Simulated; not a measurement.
Single-point calculation, with input and output: C2H9GeN (charge −2)

System: C2H9GeN, charge −2.
Method: RKS RPBE-d3bj/def2-mTZVPP.

Some settings of this run were made unusual or wrong on purpose. The geometry comes from this level: PBE0-D4/def2-TZVP.

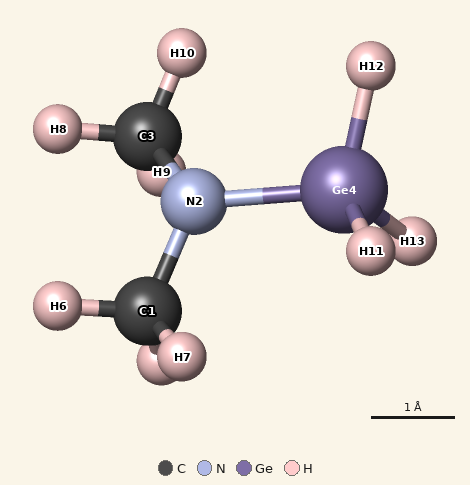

The input geometry (ball-and-stick view, seen at an oblique angle; atoms are numbered from 1 in the order of the input). Sticks mark near contacts. Bond lengths as drawn: C–H 1.09 to 1.10 Å, C–N 1.44 Å, Ge–H 1.54 to 1.55 Å and Ge–N 1.84 Å.

Input file:
```yaml
crystal:
  periodic: [false, false, false]
  atoms:
    - {symbol: C, position_ang: [-0.365172, 1.125600, -0.872481]}
    - {symbol: N, position_ang: [-0.269482, 0.183182, 0.216460]}
    - {symbol: C, position_ang: [0.799610, 0.502401, 1.132019]}
    - {symbol: Ge, position_ang: [-0.494917, -1.593566, -0.205027]}
    - {symbol: H, position_ang: [0.541521, 1.168256, -1.500051]}
    - {symbol: H, position_ang: [-0.534936, 2.135124, -0.478453]}
    - {symbol: H, position_ang: [-1.210776, 0.879349, -1.519475]}
    - {symbol: H, position_ang: [0.644830, 1.503932, 1.551773]}
    - {symbol: H, position_ang: [1.798653, 0.495620, 0.663381]}
    - {symbol: H, position_ang: [0.814312, -0.204125, 1.965618]}
    - {symbol: H, position_ang: [-1.803408, -1.704094, -1.002608]}
    - {symbol: H, position_ang: [-0.568164, -2.364779, 1.121758]}
    - {symbol: H, position_ang: [0.668429, -2.161700, -1.058212]}
basis:
  gaussian: {orbitals: def2-mTZVPP}
total_charge: -2
hamiltonian: {xc: {name: RPBE}, dispersion: d3bj}
```

Run as:
```bash
dft run in.yaml --threads 4 --pin off --events-out ev --progress --plain --max-ram 10444MiB
```

Log:
```
Functional definition: RPBE
  name "RPBE"
  cite "Hammer, Hansen & Nørskov, Phys. Rev. B 59, 7413 (1999) doi:10.1103/PhysRevB.59.7413"
  cite "Perdew, Burke & Ernzerhof, Phys. Rev. Lett. 77, 3865 (1996) doi:10.1103/PhysRevLett.77.3865"
  parameter kappa = 0.804
  parameter beta = 0.06672455060314922
  exchange = rpbe_x(kappa = kappa, mu = beta*pi^2/3)
  correlation = pbe_c(beta = beta)
1387 factors; their error is unknown
mean field evaluation 1: about -60211.7633 eV, gradient 4.1e1 eV
mean field evaluation 2: about -60203.2477 eV, gradient 5.9e1 eV
mean field evaluation 4: about -60216.1934 eV, gradient 1.1e1 eV
mean field evaluation 8: about -60216.6998 eV, gradient 1.9e-1 eV
mean field evaluation 16: about -60216.6613 eV, gradient 5.6e-4 eV
mean field evaluation 32: about -60215.3261 eV, gradient 5.4e0 eV
mean field -60216.66134648 eV, -2212.9214881640 hartree, gradient 2.9e-5 eV, S^2 0.000000; 5 other end points of the search recorded, 0 dependent functions left out
reference -60216.66138553 eV, -2212.9214895990 hartree; 31, 31 occupied and 112, 112 virtual orbitals, 1387 factors
Total energy: -60217.99097814 eV, -2212.9703512263 hartree
```

Outcome:

| quantity | value |
| --- | --- |
| outcome | converged |
| total energy | −60217.9910 eV |
| mean-field energy | −60216.6614 eV |
| dispersion energy | −1.3296 eV |
| SCF solution under orbital rotations | stable |
| hardware | 4 threads of Arm Neoverse V1, 23 GiB of memory available, shared host |
| wall time | 2.7 s (CPU time 9.8 s) |
| peak memory | 0.2 GiB |

This input holds a deliberate fault: charge. The run converged all the same; its numbers are those of the faulty input and shouldn't be used.
